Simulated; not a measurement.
## Single-point calculation of SnO$_{2}$

System: SnO$_{2}$ (Pnnm, 6 atoms in the cell).
Method: DFT PBE, scalar-relativistic, plane waves, PAW, no spin polarisation.

The structure derives from a Materials Project entry. It belongs to a series of runs on one base structure; here: structure listed in a database for this formula (Pnnm, No. 58).

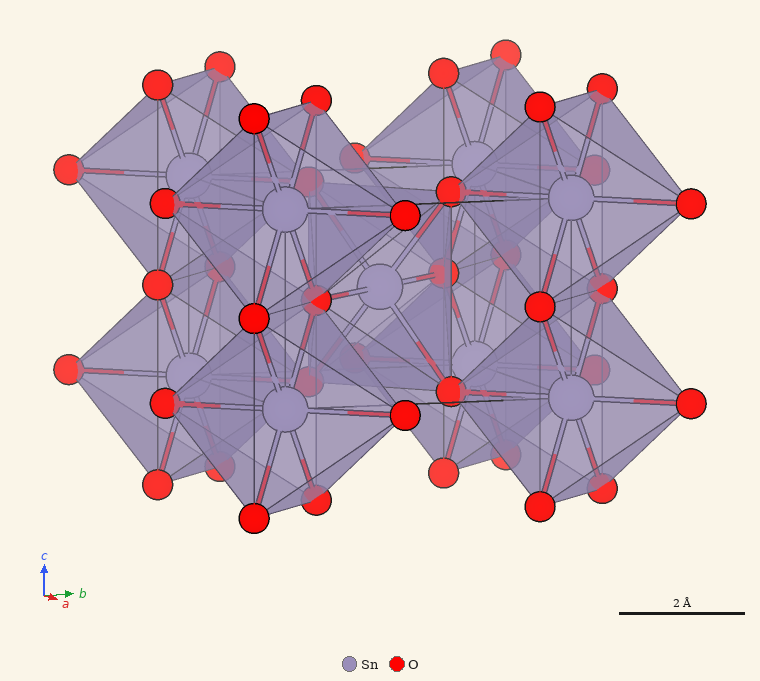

Fig. 1: The input geometry (polyhedral view of the cell of the calculation, seen slightly off an axis; polyhedra are completed across the faces of the cell).

### Summary

| quantity | value |
| --- | --- |
| outcome | converged |
| space group (tolerance 0.01 Å) | Pnnm (58) |
| electrons treated | 52 |
| free energy | −14317.9545 eV |
| Fermi energy | 9.037 eV |
| gap on the k-point mesh | 0.81 eV |
| pressure | −0.56 GPa |
| largest force (length of the vector) | 0.071 eV/Å |
| hardware | 1 thread of Arm Neoverse V1, 24 GiB of memory available, shared host |
| wall time | 5.3 s |
| peak memory | 0.35 GiB |

### The input
```yaml
crystal:
  lattice:
    - [4.788004, 0.0, 0.0]
    - [0.0, 4.866582, 0.0]
    - [0.0, 0.0, 3.240898]
  atoms:
    - { symbol: Sn, position: [0.5, 0.5, 0.5] }
    - { symbol: Sn, position: [0.0, 0.0, 0.0] }
    - { symbol: O, position: [0.291855, 0.321042, 0.0] }
    - { symbol: O, position: [0.791855, 0.178958, 0.5] }
    - { symbol: O, position: [0.208145, 0.821042, 0.5] }
    - { symbol: O, position: [0.708145, 0.678958, 0.0] }
basis:
  ecutwfc: 420
kpoints:
  mp_grid: { grid: [4, 4, 6] }
hamiltonian:
  xc: pbe
scf:
  occupations: { method: gaussian, width: 0.1 }
  lower_state_search: "off"
output:
  forces: true
  stress: true
  eigenvalues: true
```

Command:
```bash
dft run input.yaml --threads 1 --pin off --max-ram 2560MiB --backend cpu --events-out ev --progress --plain --runs-dir out
```

### Output
```
Engine: dft, aarch64-unknown-linux-gnu
Pseudopotentials: kind: paw
Pseudopotential: Sn, paw, valence charge 14, recommended cutoff 420 eV (normal), Sn.paw
Pseudopotential: O, paw, valence charge 6, recommended cutoff 420 eV (normal), O.paw
Functional definition: PBE
  parameter kappa = 0.804
  parameter beta = 0.06672455060314922
  exchange = pbe_x(kappa = kappa, mu = beta*pi^2/3)
  correlation = pbe_c(beta = beta)
Crystal: 6 atoms, lattice volume = 75.517 Å³
Basis set: ecut = 420 eV, 1479 PW (Γ), exchange–correlation on 72×72×48 points (8 copies of the dense FFT grid, shifted against one another)
Bands: 32, of which v1, the nominal top of the filled ones, is band 26 counted from 1 (25 counted from 0)
Symmetry: 8 space group operations
Space group: Pnnm (ITA 58), of the structure as read, at distance tolerance 4.2e-5 Å
k-points: 36 of 96
Non-local potential: Sn, projectors of the file, l = 0: 2, l = 1: 2, l = 2: 2, l = 3: 2
Non-local potential: O, projectors of the file, l = 0: 2, l = 1: 2, l = 2: 1
PAW form: soft (Blöchl's): semilocal exchange-correlation on the pseudo side does not see the compensation charge
PAW one-centre angular grid: Sn, 590 points (default); XC on 64 Gauss nodes
PAW one-centre angular grid: O, 110 points (default); XC on 64 Gauss nodes
Initial density: superposition of atomic densities (neutral atoms: chi_scale 0, normalization atom), corrected by the library's trained network
Initial wavefunctions: pseudopotential atomic-orbital guess
Functional: x = pbe(κ = 0.804, μ = 0.2195149727645171), c = pbe(β = 0.06672455060314922)
SCF iter   1: F=—  HF=-14317.952142 eV  |F-HF|=—  |Δ(HF+E_count)|=         —  Δρ=1.35e-3  dr2=6.13e-4  ethr=1.77e-3  ⟨swp⟩=5.8  Hψ=4994  notcnv=0  defer=1
preconditioner: auto → Resta (q_TF=auto, 2.564 Å⁻¹)  ε∞=3.6  [insulator: Δε(μ)=0.810 eV  Ē_g=19.225 eV  σ=0.100 eV  W_gap=1.00  n_scr=18 (ndim 8)  ℏωp=30.8 eV  f_vac=0.031  D(μ)=0.00/eV (n_scr^D=0)  ε∞_Penn≈3.6]
SCF iter   2: F=—  HF=-14317.954189 eV  |F-HF|=—  |Δ(HF+E_count)|=   2.05e-3  Δρ=6.40e-4  dr2=1.23e-4  ethr=1.18e-6  ⟨swp⟩=2.1  Hψ=2385  notcnv=0  defer=3
SCF iter   3: F=—  HF=-14317.954448 eV  |F-HF|=—  |Δ(HF+E_count)|=   2.59e-4  Δρ=2.63e-4  dr2=3.33e-5  ethr=2.36e-7  ⟨swp⟩=2.9  Hψ=2123  notcnv=0
automatic band count: iteration 3 solves 31 bands in place of 32: the levels show a gap, and the empty bands left out lie too high to hold charge; the band table lists the bands solved (type scf.n_extra_bands for more)
SCF iter   4: F=—  HF=-14317.954497 eV  |F-HF|=—  |Δ(HF+E_count)|=   4.87e-5  Δρ=4.58e-5  dr2=1.40e-6  ethr=6.40e-8  ⟨swp⟩=2.0  Hψ=1529  notcnv=0
iter 5 did not close the SCF: its close was put off for the readings that it lacked (scf_convergence_deferred on its scf_iter line)
SCF iter   5: F=-14317.954499 eV  HF=-14317.954498 eV  |F-HF|=9.97e-8  |Δ(HF+E_count)|=   1.79e-6  Δρ=1.41e-5  dr2=9.71e-8  ethr=2.69e-9  ⟨swp⟩=3.0  Hψ=2053  notcnv=0
SCF iter   6: F=-14317.954499 eV  HF=-14317.954499 eV  |F-HF|=8.52e-9  |Δ(HF+E_count)|=   1.22e-7  Δρ=4.48e-6  dr2=9.84e-9  ethr=1.87e-10  ⟨swp⟩=5.5  Hψ=4493  notcnv=0
SCF 1 converged in 6 iterations: F = -14317.954499 eV  dr2 = 9.84e-9
  greatest PAW one-centre occupation: 0.996 electrons in one spin orbital (limit 2), on the Sn atom at site 1 (counted from 0), in its partial waves of l = 2
SCF converged after 6 iterations
Free energy (F): -14317.954499 eV
Harris-Foulkes:  -14317.954499 eV  (|F-HF|=8.52e-9)
Internal energy: -14317.954499 eV  (E = F + TS)
E sigma→0 (E₀):  -14317.954499 eV
Fermi energy:    9.036913 eV
--- Per-component energies (eV) ---
  E_band       = -154.912809
  E_kinetic    = 1077.548001
  E_local      = -2955.267531  (includes V_loc(G=0)·N_el)
  E_nonlocal   = 133.756041
  E_hartree    = 1519.787309
  E_xc         = -1053.172468
  E_vxc        = -561.552343  (∫ρ·V_xc dr)
  E_paw        = -8928.152675  (= ΣΔE_a)
  E_vpaw       = -888.982440  (= ΣTr[D̂ρ^β])
  E_aug_tail   = 0.009899  (compensation charges beyond the density's cutoff)
  E_ewald      = -4112.463075
  E_smearing   = -0.000000  (= −TS)
  E_closure    = -0.000000  (closes the sum)
  Σ components = -14317.954499   (vs F -14317.954499, Δ=0.00e0)
--- Forces (eV/Å), atoms counted from 1 ---
  atom   1  Sn     0.00000000     0.00000000     0.00000000
  atom   2  Sn     0.00000000     0.00000000     0.00000000
  atom   3  O      0.05971832    -0.03822270     0.00000000
  atom   4  O      0.05971832     0.03822270     0.00000000
  atom   5  O     -0.05971832    -0.03822270     0.00000000
  atom   6  O     -0.05971832     0.03822270     0.00000000
  max |Σ_I F_I| component: 6.94e-18 eV/Å
--- Stress (GPa, compression-positive) ---
       -0.352098       0.000000       0.000000
        0.000000      -0.537912       0.000000
        0.000000       0.000000      -0.780695
  P = ⅓ Tr σ = -0.5569 GPa (-5.569 kbar)
--- Band table (eV; the first three rows and the last of 36) ---
  k-point 0: bands = ["-12.2972", "-11.6467", "-11.4529", "-11.4276", "-11.4243", "-11.3545", "-11.3300", "-11.2612", "-11.2312", "-11.2278", "-9.8993", "-8.2068", "-8.1704", "-6.6988", "0.8020", "4.6461", "4.9809", "5.0680", "5.8370", "6.7458", "6.7763", "7.4731", "7.5091", "8.0190", "8.0254", "8.6339", "9.4399", "14.3872", "14.7332", "14.8896", "18.8566"]
  k-point 1: bands = ["-12.1857", "-11.6216", "-11.6201", "-11.5365", "-11.4121", "-11.3692", "-11.3215", "-11.2620", "-11.2576", "-11.2542", "-9.7445", "-7.8651", "-7.8352", "-6.8808", "0.8094", "4.7602", "4.8989", "5.2307", "5.2631", "6.0144", "6.4925", "6.6154", "6.6858", "8.0094", "8.0474", "8.4886", "10.9316", "14.8211", "15.7695", "15.9148", "17.6457"]
  k-point 2: bands = ["-11.9449", "-11.9446", "-11.9242", "-11.4951", "-11.3144", "-11.3005", "-11.3004", "-11.2985", "-11.2932", "-11.2665", "-9.2170", "-7.4552", "-7.2322", "-7.2158", "0.9866", "3.2095", "4.6313", "5.1602", "5.2224", "5.6263", "5.7963", "6.0242", "6.5055", "7.7668", "7.8667", "7.9448", "12.9119", "15.0292", "17.2467", "17.7253", "17.7611"]
  k-point 35: bands = ["-12.0941", "-12.0941", "-11.6754", "-11.6754", "-11.3221", "-11.3221", "-11.2757", "-11.2757", "-11.2322", "-11.2322", "-8.1892", "-8.1892", "-6.9991", "-6.9991", "1.0262", "1.0262", "3.9752", "3.9752", "6.2404", "6.2404", "6.3102", "6.3102", "7.8083", "7.8083", "7.9780", "7.9780", "13.0740", "13.0740", "17.3418", "17.3418", "19.2989"]
```

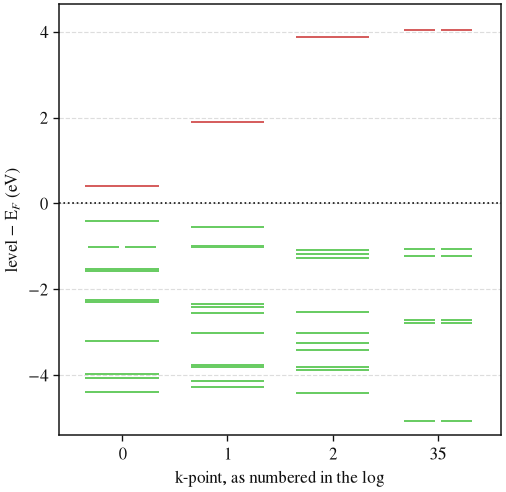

Fig. 2: Kohn–Sham levels near the Fermi level (dotted) at the few k-points that the log prints; levels within 0.02 eV of each other stand side by side. Among these points the highest filled and lowest empty levels are 0.81 eV apart, which is the gap on the mesh.
